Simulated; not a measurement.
# W3N: geometry relaxation (part 1 of 2)

System: W3N (slab, 4 atoms in the cell).
Method: DFT LDA, scalar-relativistic, plane waves, PAW, PAW set soft_1, no spin polarisation.

The structure derives from an entry of the Crystallography Open Database. The input holds or restrains some coordinates. Forces given for the steps count only the free coordinates.

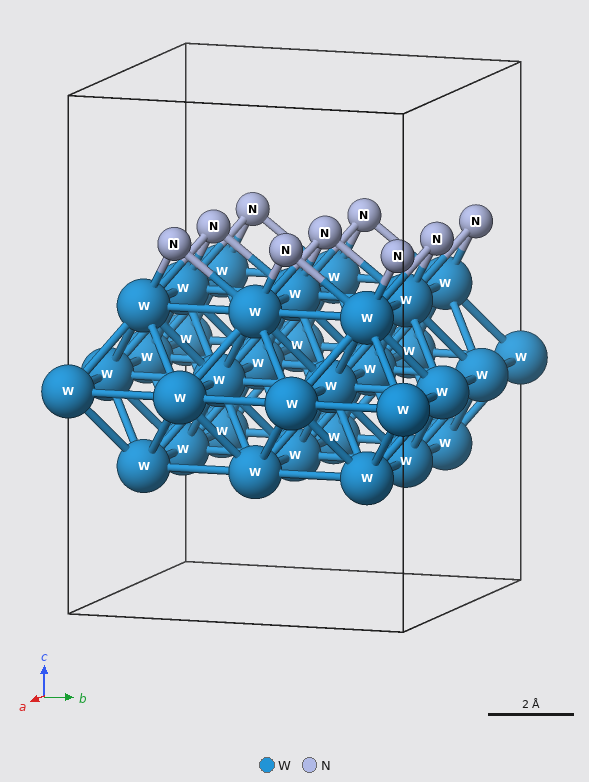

**Figure 1.** The starting structure (ball-and-stick view of the 3 × 3 repeat of the cell, with the vacuum cut short, seen slightly off an axis). An atom can appear more than once, as a periodic image.

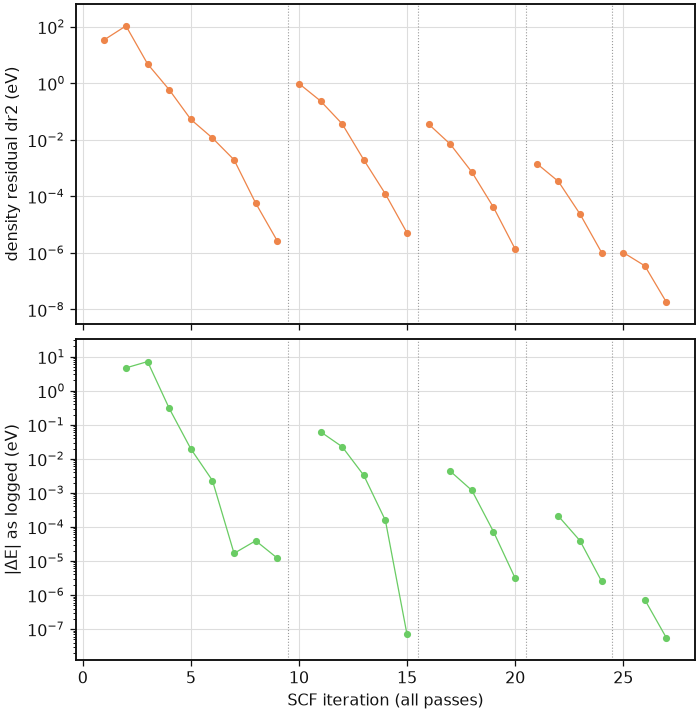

**Figure 2.** Convergence of the self-consistent field: density residual dr2 and size of the energy change against the SCF iteration. The dotted lines part the SCF passes of the relaxation: geometry steps, rejected trials and re-solves on a re-selected basis. The 5 passes take 3 to 9 iterations each, 27 in all.

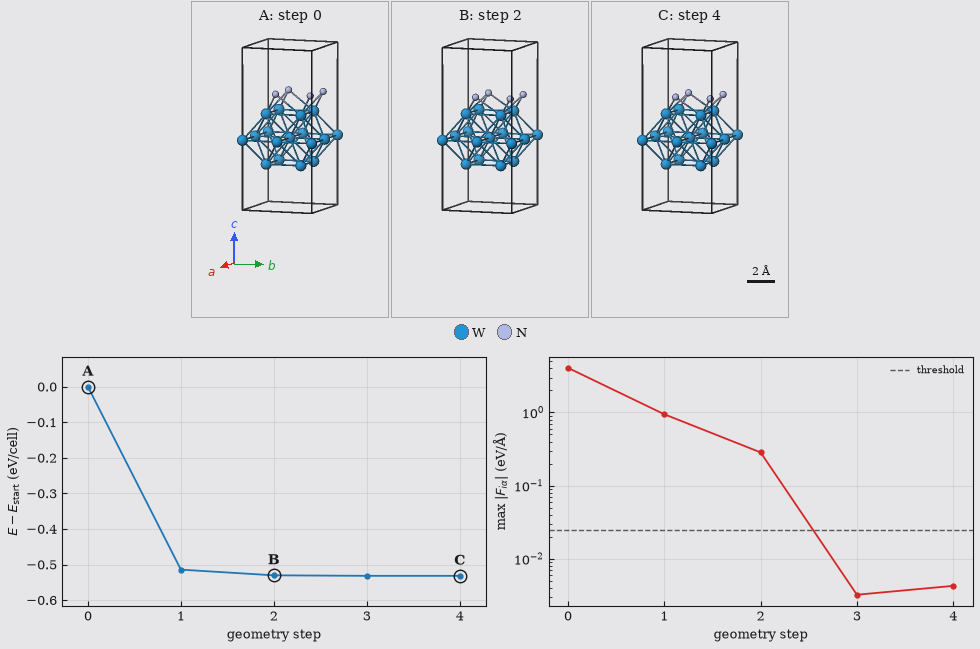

**Figure 3.** Frames of the restrained relaxation (ball-and-stick view of the 2 × 2 repeat of the cell, with the vacuum cut short, seen slightly off an axis) above the curves, on which the letters mark them (the first geometry is step 0 here and step 1 in the log).

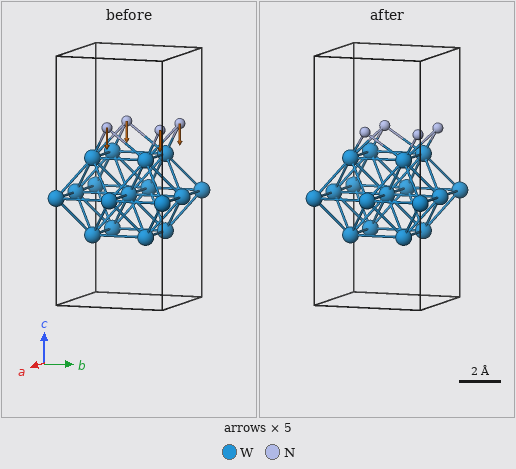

**Figure 4.** Before (left) and after (right) the restrained relaxation, at one scale (ball-and-stick view of the 2 × 2 repeat of the cell, with the vacuum cut short, seen slightly off an axis). The orange arrows give the displacements, magnified 5 times. The atom that moves furthest is N4 (0.22 Å). W stays in place. The cell stays as it was. Among the contacts that change: W3–N4 1.912 → 1.729 Å. Among the angles that change: W3–N4–W3 77.7° → 85.0°, W3–N4–W3 92.2° → 98.1°, W3–N4–W3 65.8° → 70.3°. The energy falls by 0.532 eV per cell of the calculation in 4 geometry steps. Largest force component: 4.1 eV/Å at the start, 0.0043 eV/Å at the end. (Atoms are counted from 1 in the order of the input.)

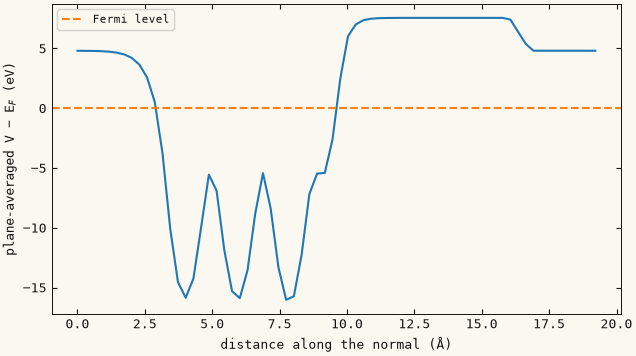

**Figure 5.** Plane average of the electrostatic potential energy of an electron across the cell, from the Fermi level. The vacuum level lies 7.56 eV above the Fermi level on the upper side and 4.81 eV on the lower.

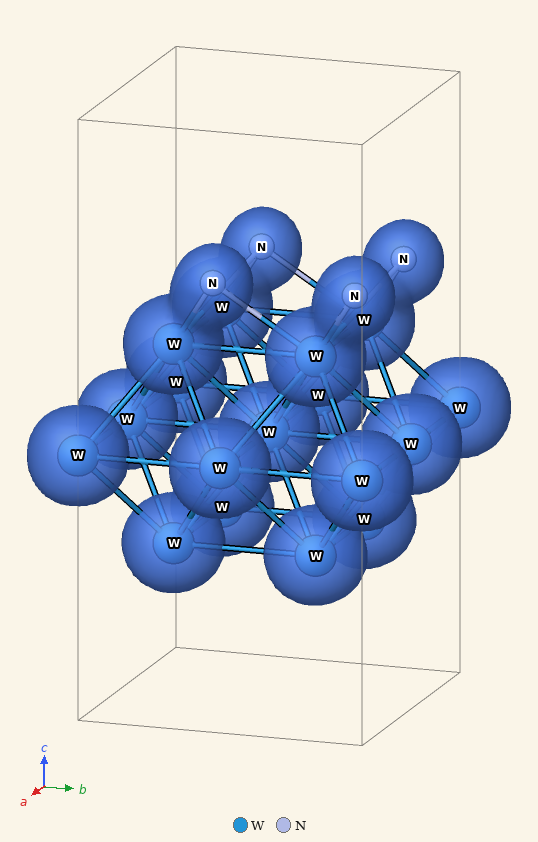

**Figure 6.** Isosurface of the valence pseudo-density at 0.8 e/Å³ (blue), seen slightly off an axis. Sticks mark near contacts. At this value the density breaks into separate islands; it holds about 65 % of the electrons treated as valence (semicore included). It is pinched off along the W–W (2.77 Å) and W–W (2.81 Å) contacts. On the grid the lowest density along these lines, outside the cores, is 1.8 e/Å³ (W–N, 1.73 Å), 0.4 e/Å³ (W–W, 2.77 Å) and 0.39 e/Å³ (W–W, 2.81 Å). In a PAW calculation such maps are meaningful between the atoms, not at the nuclei.

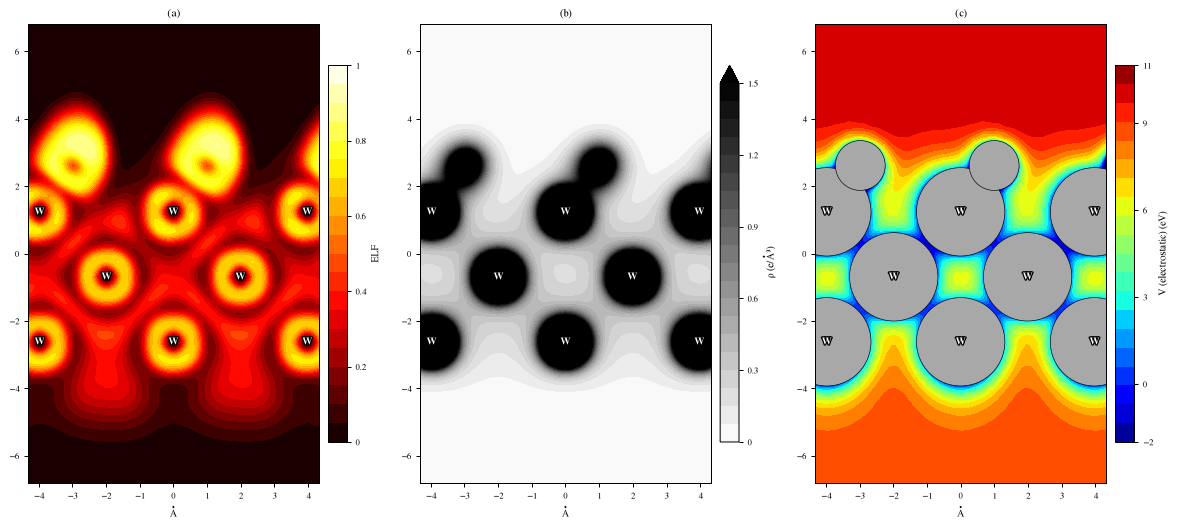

**Figure 7.** (a) electron localisation function; (b) valence charge density (pseudo); (c) electrostatic potential energy of an electron on the (11̄0) plane of the calculation cell, a cut from vacuum to vacuum. Grey discs, where drawn, cover atomic cores. W–W (2.77 Å): the density is about 0.4 e/Å³ at the midpoint; the ELF is about 0.35 at the midpoint (no localised pair between them). The density dies away to nearly zero in the vacuum. The strong features right at W lie inside the PAW spheres (semicore, d or f shells) and say nothing about bonding.

The input and output of the run follow.

### The input
```yaml
crystal:
  lattice:
    - [2.8093052383, 0.0, 0.0]
    - [0.0, 2.8093052383, 0.0]
    - [0.0, 0.0, 19.3572596534]
  atoms:
    - { symbol: W, position: [0.5, 0.5, 0.2066408196] }
    - { symbol: W, position: [0.0, 0.0, 0.3062710003] }
    - { symbol: W, position: [0.5, 0.5, 0.4059076436] }
    - { symbol: "N", position: [0.6666666667, 0.8333333333, 0.4885639715] }
basis:
  ecutwfc: 420
kpoints:
  mp_grid: { grid: [9, 9, 1] }
hamiltonian:
  xc: lda
  pseudopotentials: { kind: paw, paw: { folder: soft_1 } }
scf:
  occupations: { method: gaussian, width: 0.1 }
output:
  forces: true
  eigenvalues: true
  write_density: true
  write_potential: true
  elf: true
  volumetric_format: npy
relax:
  adjacent_minimum: "off"
  f_tol: 0.025
  max_steps: 16
  constraints: [{ sites: [0, 1, 2] }, { sites: [3], fix: xy }]
efield:
  axis: 3
  dipole_correction: true
  ramp_width: 0.04
```

Launched with:
```bash
dft run input.yaml --threads 1 --pin off --max-ram 3072MiB --backend cpu --events-out ev --progress --plain --runs-dir out
```

### Output
```
Warning: [file] the record states the generating functional pbe (its physics header spells it `PBE`), which answers neither for hamiltonian.xc's functional nor for the lda family's — results may be inconsistent (PPs are generated against a specific XC)
Warning: [file] the record states the generating functional pbe (its physics header spells it `PBE`), which answers neither for hamiltonian.xc's functional nor for the lda family's — results may be inconsistent (PPs are generated against a specific XC)
Engine: dft, aarch64-unknown-linux-gnu
Pseudopotentials: kind: paw
Pseudopotential: W, paw, valence charge 14, recommended cutoff 420 eV (normal), [file]
Pseudopotential: N, paw, valence charge 5, recommended cutoff 420 eV (normal), [file]
Functional definition: SPW92
  exchange = slater_x
  correlation = pw_c
Crystal: 4 atoms, lattice volume = 152.771 Å³
Basis set: ecut = 420 eV, 2997 PW (Γ)
Bands: 29, of which v1, the nominal top of the filled ones, is band 24 counted from 1 (23 counted from 0)
Symmetry: 1 space group operations
Space group: P1 (ITA 1), of the structure as read, at distance tolerance 5.3e-5 Å
k-points: 41 of 81 (time reversal used)
Non-local potential: W, projectors of the file, l = 0: 3, l = 1: 2, l = 2: 2, l = 3: 1
Non-local potential: N, projectors of the file, l = 0: 2, l = 1: 2, l = 2: 1
PAW form: soft (Blöchl's): semilocal exchange-correlation on the pseudo side does not see the compensation charge
PAW frozen core: W, regenerated for the run's functional, and the local potential with it (the file was generated under x = pbe(κ = 0.804, μ = 0.2195149727645171), c = pbe(β = 0.06672455060314922))
PAW frozen core: N, regenerated for the run's functional, and the local potential with it (the file was generated under x = pbe(κ = 0.804, μ = 0.2195149727645171), c = pbe(β = 0.06672455060314922))
PAW one-centre angular grid: W, 590 points (default); XC on 64 Gauss nodes
PAW one-centre angular grid: N, 110 points (default); XC on 64 Gauss nodes
Initial density: superposition of atomic densities (neutral atoms: chi_scale 0, normalization atom)
Initial wavefunctions: pseudopotential atomic-orbital guess
Functional: x = slater, c = lda
SCF iter   1: F=—  HF=-30763.205833 eV  |F-HF|=—  |Δ(HF+E_count)|=         —  Δρ=6.49e-2  dr2=3.43e1  ethr=3.10e-3  p=-0.000 e·Å  D=-1.96e-6 V/Å  ΔV_dip=0.00 eV  dr2_dipole=1.33e1  V_vac-E_F(+/−)=7.80/7.80 eV  ⟨swp⟩=7.7  Hψ=6114  notcnv=0
efield: sawtooth ramp at fractional position 0.8276 (placed from the atoms, in the widest stretch of the axis that holds none; the zero of the levels goes with the place), width 0.0400; the density the first Hamiltonian is built on has a dipole p = -0.000 e·Å; the dipole correction subtracts the counter field D = -1.96e-6 V/Å, which shifts the + side's vacuum level by +0.00 eV against the − side's; the planar-averaged density in the ramp window peaks in size at 2.0e-6 e/Å³
preconditioner: auto → LDOS  [metal: Δε(μ)=0.073 eV  Ē_g=5.941 eV  σ=0.100 eV  W_gap=0.36  n_scr=16 (ndim 8)  ℏωp=14.4 eV  f_vac=0.543  D(μ)=1.73/eV (n_scr^D=8)  β→1.0]
SCF iter   2: F=—  HF=-30767.885454 eV  |F-HF|=—  |Δ(HF+E_count)|=    4.68e0  Δρ=1.36e-1  dr2=1.06e2  ethr=3.10e-3  p=-0.351 e·Å  D=-4.16e-1 V/Å  ΔV_dip=8.05 eV  dr2_dipole=4.12e1  V_vac-E_F(+/−)=10.52/2.46 eV  ⟨swp⟩=4.1  Hψ=3527  notcnv=0  defer=28  recentre
SCF iter   3: F=—  HF=-30760.713061 eV  |F-HF|=—  |Δ(HF+E_count)|=    7.17e0  Δρ=2.35e-2  dr2=4.78e0  ethr=3.10e-3  p=-0.069 e·Å  D=-8.12e-2 V/Å  ΔV_dip=1.57 eV  dr2_dipole=2.43e0  V_vac-E_F(+/−)=7.91/6.34 eV  ⟨swp⟩=4.0  Hψ=3823  notcnv=0  defer=13
SCF iter   4: F=—  HF=-30760.409485 eV  |F-HF|=—  |Δ(HF+E_count)|=   3.04e-1  Δρ=7.42e-3  dr2=5.87e-1  ethr=3.10e-3  p=-0.139 e·Å  D=-1.64e-1 V/Å  ΔV_dip=3.18 eV  dr2_dipole=1.47e-1  V_vac-E_F(+/−)=8.14/4.96 eV  ⟨swp⟩=2.3  Hψ=1813  notcnv=0  defer=16
SCF iter   5: F=—  HF=-30760.389921 eV  |F-HF|=—  |Δ(HF+E_count)|=   1.96e-2  Δρ=3.15e-3  dr2=5.24e-2  ethr=1.25e-3  p=-0.139 e·Å  D=-1.65e-1 V/Å  ΔV_dip=3.20 eV  dr2_dipole=8.38e-3  V_vac-E_F(+/−)=8.11/4.91 eV  ⟨swp⟩=1.4  Hψ=1450  notcnv=0  defer=19
SCF iter   6: F=—  HF=-30760.387617 eV  |F-HF|=—  |Δ(HF+E_count)|=   2.30e-3  Δρ=9.48e-4  dr2=1.15e-2  ethr=1.11e-4  p=-0.142 e·Å  D=-1.68e-1 V/Å  ΔV_dip=3.26 eV  dr2_dipole=5.62e-3  V_vac-E_F(+/−)=8.08/4.83 eV  ⟨swp⟩=2.0  Hψ=1537  notcnv=0  defer=19
SCF iter   7: F=—  HF=-30760.387600 eV  |F-HF|=—  |Δ(HF+E_count)|=   1.67e-5  Δρ=3.87e-4  dr2=1.95e-3  ethr=2.45e-5  p=-0.142 e·Å  D=-1.69e-1 V/Å  ΔV_dip=3.27 eV  dr2_dipole=1.03e-3  V_vac-E_F(+/−)=8.08/4.81 eV  ⟨swp⟩=1.3  Hψ=1258  notcnv=0  defer=19
SCF iter   8: F=—  HF=-30760.387561 eV  |F-HF|=—  |Δ(HF+E_count)|=   3.92e-5  Δρ=1.18e-4  dr2=5.74e-5  ethr=4.15e-6  p=-0.143 e·Å  D=-1.70e-1 V/Å  ΔV_dip=3.29 eV  dr2_dipole=3.19e-5  V_vac-E_F(+/−)=8.08/4.79 eV  ⟨swp⟩=1.8  Hψ=1362  notcnv=0  defer=19
SCF iter   9: F=-30760.387574 eV  HF=-30760.387573 eV  |F-HF|=1.18e-6  |Δ(HF+E_count)|=   1.21e-5  Δρ=4.68e-5  dr2=2.64e-6  ethr=3.32e-8  p=-0.144 e·Å  D=-1.70e-1 V/Å  ΔV_dip=3.30 eV  dr2_dipole=1.81e-7  V_vac-E_F(+/−)=8.09/4.79 eV  ⟨swp⟩=20.3  Hψ=13561  notcnv=0
SCF 1 converged in 9 iterations: F = -30760.387574 eV  dr2 = 2.64e-6
  Residual-converged pass: ⟨swp⟩=1.1  Hψ=1356  notcnv=0  max |occ|·‖R‖ = 7.1e-9 eV (tolerance 1.0e-8 eV)  dr2=2.64e-6  dr2_onsite=2.59e-8  max |Δocc| = 2.3e-10
  greatest PAW one-centre occupation: 0.999 electrons in one spin orbital (limit 2), on the W atom at site 1 (counted from 0), in its partial waves of l = 0
relax step   1: F+E_penalty+E_count = -30760.38757388 eV  Δ(F+E_penalty+E_count) = +0.000e0 eV  max|allowed force component| = 4.069e0 eV/Å  Δτ_max = 0.0000 Å  (9 SCF iters, dr2 threshold 1.56e-5 eV, accepted)
Initial density: handed on by an earlier stage of this run
Initial wavefunctions: those handed on with the density
iter 1 solved again at ethr=2.00e-3 eV; its pass at ethr=3.10e-3 eV (dr2=9.41e-1 eV) is discarded
```

The LDA relaxation behind this (4 atoms in its input) took 1.9 min (wall time) on one thread of Arm Neoverse V1, with a peak memory of 0.42 GiB. The host was shared with other jobs. The program was a development build.
